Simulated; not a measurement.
**LiMgH (singlet): correlated methods under varied settings at angle Li1–Mg2–H3 = 143.6°**

Aim: run LiMgH (singlet) at one geometry under a spread of methods and options, and see what each costs and gives.

Method: the settings change from run to run; program: unnamed code, Gaussian basis.

24 further runs of the same task are left out: 14 for a known fault of the program, 6 that didn't finish, 4 set aside as unsound or not needed.

## Step 1: What is computed

The geometry derives from a PBE0/def2-TZVP stationary point (not a proven minimum). One angle is set to the value named; bond lengths are kept.

3 atoms, charge 0, spin multiplicity 1.

Atoms are counted from 1 here; the program's logs count them from 0.

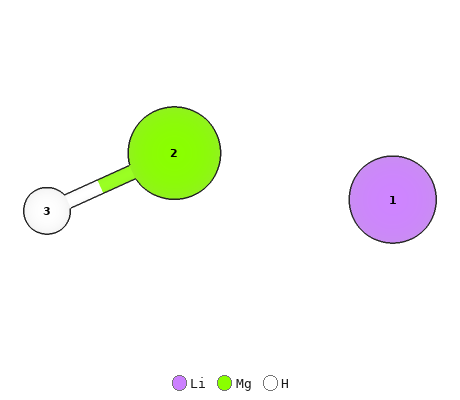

The geometry (lithium purple, magnesium green, hydrogen white); atoms are numbered from 1 in the order of the file.

## Step 2: HF/def2-mTZVP

File in.yaml:

```yaml
crystal:
  periodic: [false, false, false]
  atoms:
    - {symbol: Li, position_ang: [0.666818, 0.000000, 2.131823]}
    - {symbol: Mg, position_ang: [-0.204565, 0.000000, -0.518504]}
    - {symbol: H, position_ang: [0.340865, 0.000000, -2.177441]}
basis:
  gaussian: {orbitals: def2-mTZVP}
magnetization: {spin_polarized: true, initial_magnetization: 0}
hamiltonian: {xc: hf}
output: {forces: true, orbitals: {seedname: orbitals}}
```

On the command line:

```
dft run in.yaml --threads 1 --pin off --events-out ev --progress --plain --max-ram 2393MiB
```

The log of the run:

```text
Functional definition: HF
  name "HF"
  cite "Fock, Z. Phys. 61, 126 (1930) doi:10.1007/BF01340294"
  parent pbe
  exchange = exact_x
  correlation = 0
285 factors; integrals over basis functions are off by at most 2.0e-4 eV
mean field evaluation 1: about -5648.3250 eV, gradient 5.0e0 eV
mean field evaluation 2: about -5648.3259 eV, gradient 5.0e0 eV
mean field evaluation 4: about -5648.7910 eV, gradient 3.1e-1 eV
mean field evaluation 8: about -5648.7926 eV, gradient 4.3e-4 eV
mean field evaluation 16: about -5648.5321 eV, gradient 1.5e0 eV
mean field evaluation 32: about -5648.1962 eV, gradient 3.0e0 eV
mean field -5648.79260212 eV, -207.5892992387 hartree, gradient 6.2e-6 eV, S^2 0.000000; 0 other end points of the search recorded, 0 dependent functions left out
the calculation of the forces begins
reference -5648.79260212 eV, -207.5892992387 hartree; 8, 8 occupied and 17, 17 virtual orbitals, 285 factors
Total energy: -5648.79260212 eV, -207.5892992387 hartree
Atom 0 at     0.666818     0.000000     2.131823 Å, force    -0.193281     0.000000     0.096202 eV/Å
Atom 1 at    -0.204565     0.000000    -0.518504 Å, force     0.489640     0.000000     0.095288 eV/Å
Atom 2 at     0.340865     0.000000    -2.177441 Å, force    -0.296359    -0.000000    -0.191490 eV/Å
Dipole moment:    -0.099859    -0.000000     1.123831 e Å
```

Run time: 0.18 s. Hardware: 1 thread of Arm Neoverse V1, shared host.

From the report: ⟨S²⟩ of the determinant 0.000 (pure singlet: 0.00).

## Step 3: CASSCF(2,2)/def2-SVP

File in.yaml:

```yaml
crystal:
  periodic: [false, false, false]
  atoms:
    - {symbol: Li, position_ang: [0.666818, 0.000000, 2.131823]}
    - {symbol: Mg, position_ang: [-0.204565, 0.000000, -0.518504]}
    - {symbol: H, position_ang: [0.340865, 0.000000, -2.177441]}
basis:
  gaussian: {orbitals: def2-SVP}
correlation: {active_space: {window: {electrons: 2, orbitals: 2}}}
```

The command is unchanged.

The log of the run, cut to the lines that bear on the results:

```text
Functional definition: HF
  name "HF"
  cite "Fock, Z. Phys. 61, 126 (1930) doi:10.1007/BF01340294"
  parent pbe
[...]
324 factors; integrals over basis functions are off by at most 6.6e-4 eV
[...]
mean field -5646.92977771 eV, -207.5208417045 hartree, gradient 3.5e-6 eV, S^2 0.000000; 0 other end points of the search recorded, 0 dependent functions left out
reference -5646.92977771 eV, -207.5208417045 hartree; 8, 8 occupied and 24, 24 virtual orbitals, 324 factors
state -5647.34073312 eV, -207.5359440371 hartree
[...]
Total energy: -5647.34073312 eV, -207.5359440371 hartree
```

It took 0.36 s on 1 thread of Arm Neoverse V1, shared host.

From the report: 4 determinants; active occupations 1.97, 0.03.

## Step 4: CCSD on RHF/aug-cc-pVDZ

Edit in.yaml of step 3 so:

```diff
@@ -7,3 +7,6 @@
 basis:
-  gaussian: {orbitals: def2-SVP}
-correlation: {active_space: {window: {electrons: 2, orbitals: 2}}}
+  gaussian: {orbitals: aug-cc-pVDZ}
+magnetization: {spin_polarized: false}
+correlation: {method: ccsd, electrons: all, diis_vectors: 4}
+scf: {lower_state_search: light}
+output: {forces: true}
```

Same command.

The log of the run, cut to the lines that bear on the results:

```text
Functional definition: HF
  name "HF"
  cite "Fock, Z. Phys. 61, 126 (1930) doi:10.1007/BF01340294"
  parent pbe
[...]
544 factors; integrals over basis functions are off by at most 5.0e-4 eV
[...]
mean field -5649.09634850 eV, -207.6004617125 hartree, gradient 5.7e-6 eV, S^2 0.000000; 2 other end points of the search recorded, 0 dependent functions left out; unrestricted orbitals would lower it
reference -5649.09634850 eV, -207.6004617125 hartree; 8, 8 occupied and 51, 51 virtual orbitals, 544 factors
second order -1.47018404 eV of doubles, -0.00000000 eV of singles
cycle   1  -1.80167786 eV  change   -3.3e-1 eV  update   6.9e-2
[...]
cycle  14  -1.99898242 eV  change   -8.7e-7 eV  update   2.3e-6
[...]
Total energy: -5651.09533092 eV, -207.6739229613 hartree
Atom 0 at     0.666818     0.000000     2.131823 Å, force    -0.174848     0.000000     0.029650 eV/Å
Atom 1 at    -0.204565     0.000000    -0.518504 Å, force     0.415821    -0.000000     0.134408 eV/Å
Atom 2 at     0.340865     0.000000    -2.177441 Å, force    -0.240973     0.000000    -0.164058 eV/Å
Dipole moment:     0.099662     0.000000     1.162368 e Å
```

Run time: 3.5 s. Hardware: 1 thread of Arm Neoverse V1, shared host.

From the report: correlation -1.9990 eV; T1 0.007; largest double amplitude 0.04.

## Step 5: MRCISD+Q(4,4)/STO-3G

File in.yaml:

```yaml
crystal:
  periodic: [false, false, false]
  atoms:
    - {symbol: Li, position_ang: [0.666818, 0.000000, 2.131823]}
    - {symbol: Mg, position_ang: [-0.204565, 0.000000, -0.518504]}
    - {symbol: H, position_ang: [0.340865, 0.000000, -2.177441]}
basis:
  gaussian: {orbitals: STO-3G}
correlation: {method: fic_mrcisd_q, electrons: valence, active_space: {window: {electrons: 4, orbitals: 4}}}
```

Launched as before.

The log of the run, cut to the lines that bear on the results:

```text
Functional definition: HF
  name "HF"
  cite "Fock, Z. Phys. 61, 126 (1930) doi:10.1007/BF01340294"
  parent pbe
[...]
154 factors; integrals over basis functions are off by at most 1.0e-3 eV
[...]
mean field -5578.58325584 eV, -205.0091533525 hartree, gradient 6.7e-6 eV, S^2 0.000000; 1 other end points of the search recorded, 0 dependent functions left out
reference -5578.58325584 eV, -205.0091533525 hartree; 8, 8 occupied and 7, 7 virtual orbitals, 154 factors
state -5579.39569862 eV, -205.0390100742 hartree
contracted CI cycle   1: correlation 0.00000000 eV, 0.0000000000 hartree, residual 8.96e0 eV
contracted CI cycle   2: correlation -0.74511872 eV, -0.0273826080 hartree, residual 2.07e0 eV
contracted CI cycle   3: correlation -0.85191638 eV, -0.0313073494 hartree, residual 8.94e-1 eV
contracted CI cycle   4: correlation -0.87030649 eV, -0.0319831737 hartree, residual 2.34e-1 eV
[...]
contracted CI cycle   2: correlation -1.07445473 eV, -0.0394854830 hartree, residual 2.91e0 eV
contracted CI cycle   3: correlation -1.22477951 eV, -0.0450098167 hartree, residual 7.94e-1 eV
contracted CI cycle   4: correlation -1.23891121 eV, -0.0455291473 hartree, residual 1.87e-1 eV
contracted CI cycle   5: correlation -1.24007708 eV, -0.0455719921 hartree, residual 9.96e-2 eV
contracted CI cycle   6: correlation -1.24025175 eV, -0.0455784112 hartree, residual 3.18e-2 eV
contracted CI cycle   7: correlation -1.24027091 eV, -0.0455791153 hartree, residual 9.88e-3 eV
contracted CI cycle   8: correlation -1.24027270 eV, -0.0455791811 hartree, residual 3.71e-3 eV
contracted CI cycle   9: correlation -1.24027298 eV, -0.0455791913 hartree, residual 1.43e-3 eV
state -5578.98726916 eV, -205.0240005684 hartree; corrected -5580.27492339 eV, -205.0713209884 hartree
state -5579.39569862 eV, -205.0390100742 hartree; corrected -5580.29694059 eV, -205.0721301055 hartree
Total energy: -5580.29694059 eV, -205.0721301055 hartree
```

Run time: 0.78 s. Hardware: 1 thread of Arm Neoverse V1, shared host.

From the report: 36 determinants; active occupations 1.96, 1.93, 0.08, 0.03.

## Step 6: CISD/def2-TZVP

Edit in.yaml of step 5 so:

```diff
@@ -7,3 +7,3 @@
 basis:
-  gaussian: {orbitals: STO-3G}
-correlation: {method: fic_mrcisd_q, electrons: valence, active_space: {window: {electrons: 4, orbitals: 4}}}
+  gaussian: {orbitals: def2-TZVP}
+correlation: {active_space: {ras: {orbitals: [8, 0, 44], electrons: 16, max_holes: 2, max_particles: 2}, fixed_orbitals: true}}
```

The command is unchanged.

The log of the run:

```text
Functional definition: HF
  name "HF"
  cite "Fock, Z. Phys. 61, 126 (1930) doi:10.1007/BF01340294"
  parent pbe
  exchange = exact_x
  correlation = 0
482 factors; integrals over basis functions are off by at most 9.9e-4 eV
mean field evaluation 1: about -5648.5494 eV, gradient 7.8e0 eV
mean field evaluation 2: about -5648.5487 eV, gradient 7.8e0 eV
mean field evaluation 4: about -5649.0788 eV, gradient 6.2e-1 eV
mean field evaluation 8: about -5649.0832 eV, gradient 8.5e-4 eV
mean field -5649.08321166 eV, -207.5999789424 hartree, gradient 8.1e-6 eV, S^2 0.000000; 0 other end points of the search recorded, 0 dependent functions left out
reference -5649.08321166 eV, -207.5999789424 hartree; 8, 8 occupied and 44, 44 virtual orbitals, 482 factors
state -5655.85016775 eV, -207.8486599920 hartree
Total energy: -5655.85016775 eV, -207.8486599920 hartree
```

Wall time 3.2 s (1 thread of Arm Neoverse V1, shared host).

From the report: 96,693 determinants.

## Step 7: HF/STO-3G

File in.yaml:

```yaml
crystal:
  periodic: [false, false, false]
  atoms:
    - {symbol: Li, position_ang: [0.666818, 0.000000, 2.131823]}
    - {symbol: Mg, position_ang: [-0.204565, 0.000000, -0.518504]}
    - {symbol: H, position_ang: [0.340865, 0.000000, -2.177441]}
basis:
  gaussian: {orbitals: STO-3G}
magnetization: {spin_polarized: true, initial_magnetization: 0}
hamiltonian: {xc: hf}
output: {forces: true, orbitals: {seedname: orbitals}}
```

The command is unchanged.

The log of the run, cut to the lines that bear on the results:

```text
Functional definition: HF
  name "HF"
  cite "Fock, Z. Phys. 61, 126 (1930) doi:10.1007/BF01340294"
  parent pbe
[...]
154 factors; integrals over basis functions are off by at most 1.0e-3 eV
[...]
mean field -5578.58325584 eV, -205.0091533525 hartree, gradient 4.6e-6 eV, S^2 0.000000; 3 other end points of the search recorded, 0 dependent functions left out
[...]
reference -5578.58325584 eV, -205.0091533525 hartree; 8, 8 occupied and 7, 7 virtual orbitals, 154 factors
Total energy: -5578.58325584 eV, -205.0091533525 hartree
Atom 0 at     0.666818     0.000000     2.131823 Å, force    -0.689059     0.000000    -1.126786 eV/Å
Atom 1 at    -0.204565     0.000000    -0.518504 Å, force     2.191997     0.000000    -1.896355 eV/Å
Atom 2 at     0.340865     0.000000    -2.177441 Å, force    -1.502938    -0.000000     3.023141 eV/Å
Dipole moment:    -0.368394     0.000000     0.182277 e Å
```

Wall time 0.57 s (1 thread of Arm Neoverse V1, shared host).

From the report: ⟨S²⟩ of the determinant 0.000 (pure singlet: 0.00).

## Step 8: CCSD on RHF/cc-pVTZ

File in.yaml:

```yaml
crystal:
  periodic: [false, false, false]
  atoms:
    - {symbol: Li, position_ang: [0.666818, 0.000000, 2.131823]}
    - {symbol: Mg, position_ang: [-0.204565, 0.000000, -0.518504]}
    - {symbol: H, position_ang: [0.340865, 0.000000, -2.177441]}
basis:
  gaussian: {orbitals: cc-pVTZ}
magnetization: {spin_polarized: false}
hamiltonian: {pseudopotentials: {relativity: scalar}}
correlation: {method: ccsd, electrons: outside_noble_gas}
accuracy: high
scf: {lower_state_search: off}
```

The command is unchanged.

The log of the run, cut to the lines that bear on the results:

```text
Functional definition: HF
  name "HF"
  cite "Fock, Z. Phys. 61, 126 (1930) doi:10.1007/BF01340294"
  parent pbe
[...]
1094 factors; integrals over basis functions are off by at most 3.6e-9 eV
[...]
mean field -5656.91137708 eV, -207.8876587153 hartree, gradient 2.4e-8 eV, S^2 0.000000; 0 other end points of the search recorded, 0 dependent functions left out
6 core orbitals not correlated: weight in the atoms' cores, before any rotation towards them, 1.000 or more for the frozen orbitals, at most 0.000 for the correlated occupied ones
reference -5656.91137708 eV, -207.8876587153 hartree; 2, 2 occupied and 70, 70 virtual orbitals, 1094 factors
second order -1.46753232 eV of doubles, -0.00000000 eV of singles
cycle   1  -1.76540010 eV  change   -3.0e-1 eV  update   6.7e-2
[...]
cycle  28  -1.96007437 eV  change   7.8e-11 eV  update  2.0e-10
Total energy: -5658.87145144 eV, -207.9596901197 hartree
Relativity: scalar
Checks for a lower state left out: stability, starts, cluster_reference, orbital_swaps, neighbouring_geometries, increment
```

It took 3.8 s on 1 thread of Arm Neoverse V1, shared host.

From the report: correlation -1.9601 eV; T1 0.013; largest double amplitude 0.06.

## Step 9: CISD/x2c-TZVPPall

File in.yaml:

```yaml
crystal:
  periodic: [false, false, false]
  atoms:
    - {symbol: Li, position_ang: [0.666818, 0.000000, 2.131823]}
    - {symbol: Mg, position_ang: [-0.204565, 0.000000, -0.518504]}
    - {symbol: H, position_ang: [0.340865, 0.000000, -2.177441]}
basis:
  gaussian: {orbitals: x2c-TZVPPall}
correlation: {active_space: {ras: {orbitals: [2, 0, 57], electrons: 4, max_holes: 2, max_particles: 2}, fixed_orbitals: true}}
```

Same command.

The log of the run:

```text
Functional definition: HF
  name "HF"
  cite "Fock, Z. Phys. 61, 126 (1930) doi:10.1007/BF01340294"
  parent pbe
  exchange = exact_x
  correlation = 0
497 factors; integrals over basis functions are off by at most 1.3e-3 eV
mean field evaluation 1: about -5656.9059 eV, gradient 7.8e0 eV
mean field evaluation 2: about -5656.9057 eV, gradient 7.8e0 eV
mean field evaluation 4: about -5657.4337 eV, gradient 6.2e-1 eV
mean field evaluation 8: about -5657.4382 eV, gradient 5.1e-4 eV
mean field -5657.43821040 eV, -207.9070194830 hartree, gradient 2.8e-6 eV, S^2 0.000000; 0 other end points of the search recorded, 0 dependent functions left out
reference -5657.43821040 eV, -207.9070194830 hartree; 8, 8 occupied and 57, 57 virtual orbitals, 497 factors
state -5659.23076534 eV, -207.9728946619 hartree
Total energy: -5659.23076534 eV, -207.9728946619 hartree
Relativity: scalar
```

Run time: 1 s. Hardware: 1 thread of Arm Neoverse V1, shared host.

From the report: 9,325 determinants.

## Step 10: BCCD on RHF/cc-pVTZ-DK

File in.yaml:

```yaml
crystal:
  periodic: [false, false, false]
  atoms:
    - {symbol: Li, position_ang: [0.666818, 0.000000, 2.131823]}
    - {symbol: Mg, position_ang: [-0.204565, 0.000000, -0.518504]}
    - {symbol: H, position_ang: [0.340865, 0.000000, -2.177441]}
basis:
  gaussian: {orbitals: cc-pVTZ-DK}
magnetization: {spin_polarized: false}
correlation: {method: bccd, electrons: outside_noble_gas}
accuracy: high
output: {forces: true}
```

Same command.

The log of the run, cut to the lines that bear on the results:

```text
Functional definition: HF
  name "HF"
  cite "Fock, Z. Phys. 61, 126 (1930) doi:10.1007/BF01340294"
  parent pbe
[...]
1084 factors; integrals over basis functions are off by at most 3.4e-9 eV
[...]
mean field -5657.63467324 eV, -207.9142393591 hartree, gradient 2.4e-8 eV, S^2 0.000000; 0 other end points of the search recorded, 0 dependent functions left out; unrestricted orbitals would lower it
6 core orbitals not correlated: weight in the atoms' cores, before any rotation towards them, 1.000 or more for the frozen orbitals, at most 0.000 for the correlated occupied ones
reference -5657.63467324 eV, -207.9142393591 hartree; 2, 2 occupied and 70, 70 virtual orbitals, 1084 factors
second order -1.46869620 eV of doubles, -0.00000000 eV of singles
cycle   1  -1.76686040 eV  change   -3.0e-1 eV  update   6.7e-2
[...]
cycle  28  -1.95870908 eV  change   7.8e-11 eV  update  2.9e-10
[...]
Total energy: -5659.59338232 eV, -207.9862205902 hartree
Relativity: scalar
Atom 0 at     0.666818     0.000000     2.131823 Å, force    -0.161516     0.000000     0.052882 eV/Å
Atom 1 at    -0.204565     0.000000    -0.518504 Å, force     0.404804    -0.000000     0.076465 eV/Å
Atom 2 at     0.340865     0.000000    -2.177441 Å, force    -0.243289     0.000000    -0.129348 eV/Å
Dipole moment:     0.100608     0.000000     1.153171 e Å
```

Run time: 15 s. Hardware: 1 thread of Arm Neoverse V1, shared host; peak memory 0.47 GiB.

From the report: correlation -1.9587 eV; largest double amplitude 0.06.

## Step 11: The runs in one table

| level | correlated | functions | energy (eV) | time |
| --- | --- | --- | --- | --- |
| HF/def2-mTZVP |  | 25 | -5648.7926 | 0.18 s |
| CASSCF(2,2)/def2-SVP |  | 32 | -5647.3407 | 0.36 s |
| CCSD on RHF/aug-cc-pVDZ | all | 59 | -5651.0953 | 3.5 s |
| MRCISD+Q(4,4)/STO-3G | valence | 15 | -5580.2969 | 0.78 s |
| CISD/def2-TZVP | all | 52 | -5655.8502 | 3.2 s |
| HF/STO-3G |  | 15 | -5578.5833 | 0.57 s |
| CCSD on RHF/cc-pVTZ (relativity set) | outside noble gas | 78 | -5658.8715 | 3.8 s |
| CISD/x2c-TZVPPall | outside noble gas | 65 | -5659.2308 | 1 s |
| BCCD on RHF/cc-pVTZ-DK | outside noble gas | 78 | -5659.5934 | 15 s |

## Step 12: Outcome

```
quantity                         value
    runs                             9
quickest         HF/def2-mTZVP, 0.18 s
 slowest  BCCD on RHF/cc-pVTZ-DK, 15 s
```

Total energies in different bases, with other cores or another treatment of relativity can't be set against each other. BCCD on RHF/cc-pVTZ-DK took 81 times as long as HF/def2-mTZVP; the jobs differ in more than the method.
